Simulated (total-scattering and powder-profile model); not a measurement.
# Preferred orientation in the powder pattern of Sr₂Si

Sr₂Si, hexagonal, space group P6₃/mmc (No. 194), a = 5.414 Å and c = 7.551 Å (computed by DFT). The lines were simulated for X-rays of 0.3542 Å, once for crystallites that point in all directions alike and once for a sample with a preferred orientation. Lines that stand closer than their width are drawn as one, and each pattern is scaled to its own strongest.

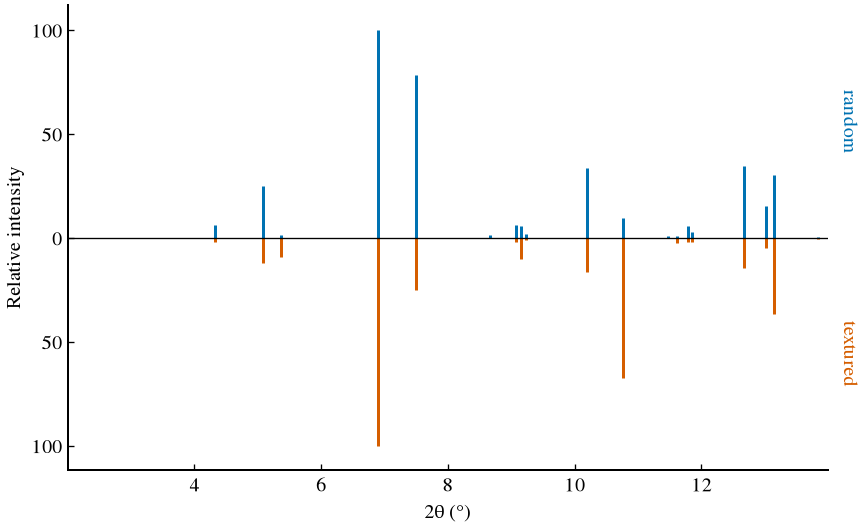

(004) at 10.8° changes most, from 9 % to 68 % of the strongest peak. The texture follows the March–Dollase function with parameter 0.5, under 1: crystallites lie mostly with (001) planes parallel to the sample's surface, as plates do, and reflections of planes near to them gain. All lines stay in place. Only the intensities mislead, for instance when they are used to find atomic positions or phase fractions. Whether Sr₂Si takes this structure at room conditions isn't tested here.
